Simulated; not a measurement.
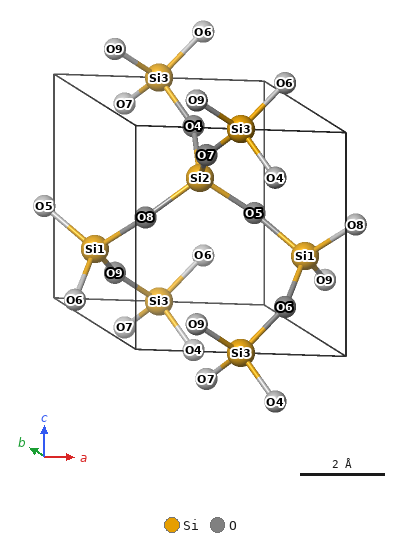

The structure as given in the input (ball-and-stick view of the cell of the calculation, seen slightly off an axis; neighbours outside the cell are drawn fainter; atoms are numbered from 1 in the order of the input). An atom can appear more than once, as a periodic image. Near neighbours in the periodic cell (some may lie outside the picture): Si has 4 O at 1.61 Å; O has 2 Si at 1.61 Å.

**Single-point calculation, with input and output: SiO₂**

The run: single-point calculation of SiO₂ (P6₄22, 9 atoms in the cell). Method and program: DFT PBE, scalar-relativistic, plane waves, PAW, no spin polarisation.

The structure derives from a Materials Project entry. It belongs to a series of runs on one base structure; here: the database's cell and atoms. Figures and captions count atoms from 1; the log counts them from 0 in places.

**Input file**
```yaml
crystal:
  lattice:
    - [5.0605222284, 0.0, 0.0]
    - [-2.5302611142, 4.3825408062, 0.0]
    - [0.0, 0.0, 5.54135331]
  atoms:
    - { symbol: Si, position: [0.0, 0.5, 0.33333333] }
    - { symbol: Si, position: [0.5, 0.5, 0.66666667] }
    - { symbol: Si, position: [0.5, 0.0, 0.0] }
    - { symbol: O, position: [0.58278926, 0.79139463, 0.83333333] }
    - { symbol: O, position: [0.79139463, 0.58278926, 0.5] }
    - { symbol: O, position: [0.79139463, 0.20860537, 0.16666667] }
    - { symbol: O, position: [0.41721074, 0.20860537, 0.83333333] }
    - { symbol: O, position: [0.20860537, 0.41721074, 0.5] }
    - { symbol: O, position: [0.20860537, 0.79139463, 0.16666667] }
basis:
  ecutwfc: 420
kpoints:
  mp_grid: { grid: [6, 6, 4] }
hamiltonian:
  xc: pbe
scf:
  occupations: { method: gaussian, width: 0.02 }
output:
  forces: true
  stress: true
  eigenvalues: true
  populations: true
  write_density: true
  write_potential: true
  elf: true
  volumetric_format: npy
```

Run on 2 threads of Arm Neoverse N1, 24 GiB of memory available, shared host.

Launched with:
```bash
dft run input.yaml --threads 2 --pin off --max-ram 5120MiB --backend cpu --events-out ev --progress --plain --runs-dir out
```

**Output**
```
Engine: dft, aarch64-unknown-linux-gnu
Pseudopotentials: kind: paw
Pseudopotential: Si, paw, valence charge 4, recommended cutoff 420 eV (normal), Si.paw
Pseudopotential: O, paw, valence charge 6, recommended cutoff 420 eV (normal), O.paw
Functional definition: PBE
  parameter kappa = 0.804
  parameter beta = 0.06672455060314922
  exchange = pbe_x(kappa = kappa, mu = beta*pi^2/3)
  correlation = pbe_c(beta = beta)
Crystal: 9 atoms, lattice volume = 122.896 Å³
Basis set: ecut = 420 eV, 2449 PW (Γ), exchange–correlation on 72×72×80 points (8 copies of the dense FFT grid, shifted against one another)
Bands: 33, of which v1, the nominal top of the filled ones, is band 24 counted from 1 (23 counted from 0)
Symmetry: 12 space group operations
Space group: P6422 (ITA 181), of the structure as read, at distance tolerance 5.0e-5 Å
k-points: 21 of 144 (time reversal used)
Non-local potential: Si, projectors of the file, l = 0: 2, l = 1: 2, l = 2: 2
Non-local potential: O, projectors of the file, l = 0: 2, l = 1: 2, l = 2: 1
PAW form: soft (Blöchl's): semilocal exchange-correlation on the pseudo side does not see the compensation charge
PAW one-centre angular grid: Si, 110 points (default); XC on 64 Gauss nodes
PAW one-centre angular grid: O, 110 points (default); XC on 64 Gauss nodes
Initial density: superposition of atomic densities (neutral atoms: chi_scale 0, normalization atom), corrected by the library's trained network
Initial wavefunctions: pseudopotential atomic-orbital guess
Functional: x = pbe(κ = 0.804, μ = 0.2195149727645171), c = pbe(β = 0.06672455060314922)
SCF iter   1: F=—  HF=-5322.137043 eV  |F-HF|=—  |Δ(HF+E_count)|=         —  Δρ=1.58e-3  dr2=1.89e-3  ethr=1.77e-3  ⟨swp⟩=7.0  Hψ=3741  notcnv=0  defer=3
preconditioner: auto → Resta (q_TF=auto, 2.333 Å⁻¹)  ε∞=2.9  [insulator: Δε(μ)=5.708 eV  Ē_g=16.849 eV  σ=0.020 eV  W_gap=1.00  n_scr=22 (ndim 8)  ℏωp=23.2 eV  f_vac=0.192  D(μ)=0.00/eV (n_scr^D=0)  ε∞_Penn≈2.9]
SCF iter   2: F=—  HF=-5322.139544 eV  |F-HF|=—  |Δ(HF+E_count)|=   2.50e-3  Δρ=5.80e-4  dr2=1.78e-4  ethr=3.95e-6  ⟨swp⟩=3.0  Hψ=1711  notcnv=0  defer=44
SCF iter   3: F=—  HF=-5322.139956 eV  |F-HF|=—  |Δ(HF+E_count)|=   4.12e-4  Δρ=2.15e-4  dr2=3.33e-5  ethr=3.71e-7  ⟨swp⟩=3.0  Hψ=1227  notcnv=0  defer=44
SCF iter   4: F=—  HF=-5322.139970 eV  |F-HF|=—  |Δ(HF+E_count)|=   1.39e-5  Δρ=3.85e-5  dr2=1.52e-6  ethr=6.94e-8  ⟨swp⟩=2.0  Hψ=1082  notcnv=0  defer=44
SCF iter   5: F=—  HF=-5322.139971 eV  |F-HF|=—  |Δ(HF+E_count)|=   1.49e-6  Δρ=9.85e-6  dr2=1.37e-7  ethr=3.16e-9  ⟨swp⟩=3.0  Hψ=1351  notcnv=0  defer=44
SCF iter   6: F=-5322.139972 eV  HF=-5322.139972 eV  |F-HF|=7.40e-9  |Δ(HF+E_count)|=   1.07e-7  Δρ=2.14e-6  dr2=7.88e-9  ethr=2.08e-10  ⟨swp⟩=14.9  Hψ=4987  notcnv=0
SCF 1 converged in 6 iterations: F = -5322.139972 eV  dr2 = 7.88e-9
  greatest PAW one-centre occupation: 0.862 electrons in one spin orbital (limit 2), on the O atom at site 6 (counted from 0), in its partial waves of l = 0
```

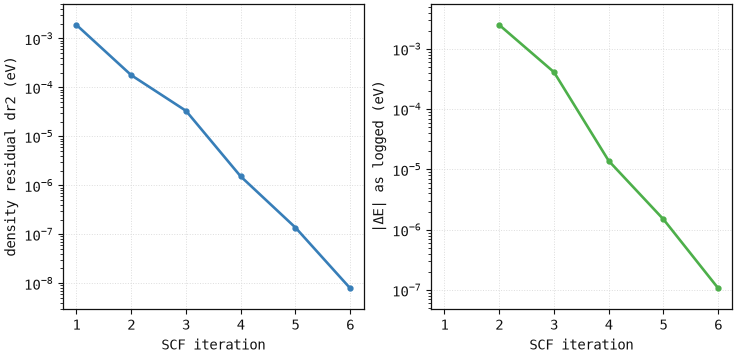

Convergence of the self-consistent field: density residual dr2 and size of the energy change against the SCF iteration. The residual falls at every step.

```
SCF converged after 6 iterations
Free energy (F): -5322.139972 eV
Harris-Foulkes:  -5322.139972 eV  (|F-HF|=7.40e-9)
Internal energy: -5322.139972 eV  (E = F + TS)
E sigma→0 (E₀):  -5322.139972 eV
Fermi energy:    4.716561 eV
--- Per-component energies (eV) ---
  E_band       = -243.133355
  E_kinetic    = 1210.038457
  E_local      = -3181.886427  (includes V_loc(G=0)·N_el)
  E_nonlocal   = 361.101084
  E_hartree    = 1154.883498
  E_xc         = -612.918153
  E_vxc        = -711.431415  (∫ρ·V_xc dr)
  E_paw        = -2494.607145  (= ΣΔE_a)
  E_vpaw       = -230.736682  (= ΣTr[D̂ρ^β])
  E_aug_tail   = 0.015703  (compensation charges beyond the density's cutoff)
  E_ewald      = -1758.766989
  E_smearing   = -0.000000  (= −TS)
  E_closure    = 0.000000  (closes the sum)
  Σ components = -5322.139972   (vs F -5322.139972, Δ=0.00e0)
--- Forces (eV/Å), atoms counted from 1 ---
  atom   1  Si     0.00000000     0.00000000     0.00000000
  atom   2  Si    -0.00000000     0.00000000     0.00000000
  atom   3  Si     0.00000000    -0.00000000     0.00000000
  atom   4  O      0.21451439     0.12384994     0.00000000
  atom   5  O      0.00000000     0.24769989    -0.00000000
  atom   6  O      0.21451439    -0.12384994     0.00000000
  atom   7  O     -0.21451439    -0.12384994     0.00000000
  atom   8  O      0.00000000    -0.24769989     0.00000000
  atom   9  O     -0.21451439     0.12384994    -0.00000000
  max |Σ_I F_I| component: 1.39e-17 eV/Å
--- Stress (GPa, compression-positive) ---
        5.011855       0.000000      -0.000000
        0.000000       5.011855      -0.000000
        0.000000      -0.000000       4.918813
  P = ⅓ Tr σ = 4.9808 GPa (49.808 kbar)
--- Band table (eV; the first three rows and the last of 21) ---
  k-point 0: bands = ["-17.5624", "-16.1016", "-16.1016", "-15.5023", "-15.4529", "-15.4529", "-6.6898", "-6.6898", "-3.8577", "-3.5878", "-3.4921", "-3.4921", "-1.0285", "-1.0015", "-1.0015", "-0.7049", "0.1333", "0.1418", "0.1418", "0.8708", "0.8708", "1.3987", "1.3987", "1.6678", "7.5775", "10.8594", "10.8594", "11.0990", "11.0990", "11.9810", "12.9886", "14.0417", "15.0008"]
  k-point 1: bands = ["-17.4500", "-16.6483", "-15.6383", "-15.4947", "-15.4613", "-15.4511", "-7.5441", "-5.5832", "-3.9224", "-3.8507", "-3.8295", "-3.0350", "-1.0636", "-0.9165", "-0.7852", "-0.5398", "-0.1234", "0.0338", "0.1069", "0.2385", "0.9121", "1.3747", "1.7351", "1.7890", "8.1291", "10.5694", "10.5805", "11.0192", "11.7613", "12.3686", "12.6425", "13.8816", "14.3382"]
  k-point 2: bands = ["-17.1287", "-17.1287", "-15.4774", "-15.4774", "-15.4513", "-15.4497", "-7.8712", "-4.5370", "-4.5370", "-3.9815", "-3.9815", "-2.7991", "-0.8729", "-0.8729", "-0.6662", "-0.2723", "-0.2723", "-0.2171", "-0.2171", "0.0255", "0.7152", "1.5657", "1.8533", "1.8533", "9.4073", "9.4073", "10.3829", "11.6709", "11.6709", "12.4015", "13.3245", "13.3245", "13.9474"]
  k-point 20: bands = ["-17.0638", "-16.4109", "-16.4109", "-15.5133", "-15.4816", "-15.4816", "-6.1123", "-6.1123", "-4.9942", "-3.4347", "-3.4347", "-3.2430", "-1.4062", "-1.0279", "-1.0279", "-0.2727", "-0.1370", "-0.1370", "0.8311", "0.8311", "0.9567", "0.9852", "1.1938", "1.1938", "10.4545", "11.3724", "11.3724", "11.5832", "11.9409", "11.9409", "12.4074", "12.4074", "13.3536"]
--- Löwdin populations: 9 sites ---
  site symbol       q [e]
     0     Si      2.1949
     1     Si      2.1949
     2     Si      2.1949
     3      O      6.7953
     4      O      6.7953
     5      O      6.7953
     6      O      6.7953
     7      O      6.7953
     8      O      6.7953
  spilling = 0.013402 (of n_electrons = 48.000000)
```

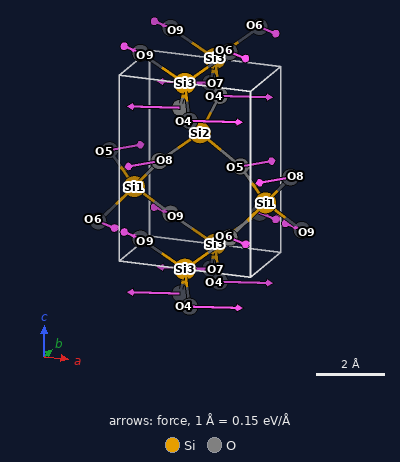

Forces on the atoms as pink arrows (ball-and-stick view of the cell of the calculation, seen slightly off an axis; neighbours outside the cell are drawn fainter; atoms are numbered from 1 in the order of the input). The largest act on all 6 O atoms (0.25 eV/Å). The geometry is not a stationary point of this energy.

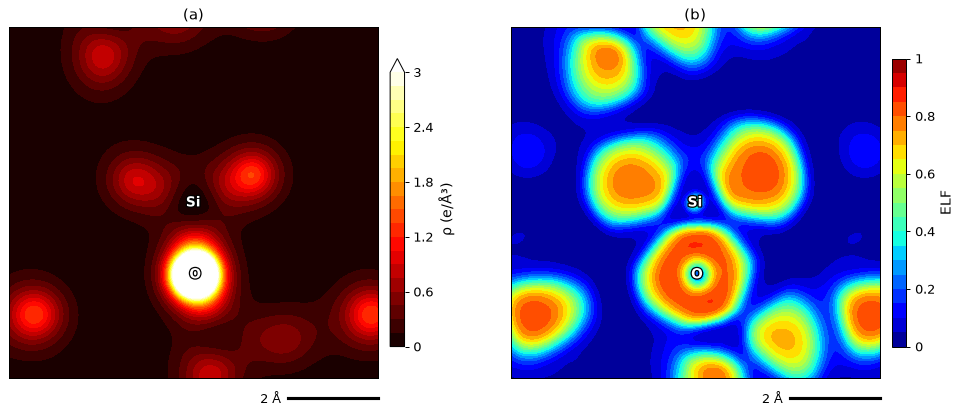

(a) valence charge density (pseudo); (b) ELF on the (111) plane of the conventional cell. Si–O (1.61 Å): the density is about 1.3 e/Å³ at the midpoint; the ELF peaks at about 0.85 between the atoms, which marks a shared but strongly polarised pair. Away from the nuclei the density in this plane falls to 0.008 e/Å³ at its lowest. Core electrons are frozen (PAW), so the fields are smoothed inside the atomic spheres.

**Summary**

```tsv
quantity	value
outcome	converged
space group (tolerance 0.01 Å)	P6₄22 (181)
electrons treated	48
free energy	−5322.1400 eV
Fermi energy	4.717 eV
gap on the k-point mesh	5.72 eV
pressure	4.98 GPa
largest force (length of the vector)	0.248 eV/Å
wall time	9 s (CPU time 18 s)
peak memory	0.36 GiB
```
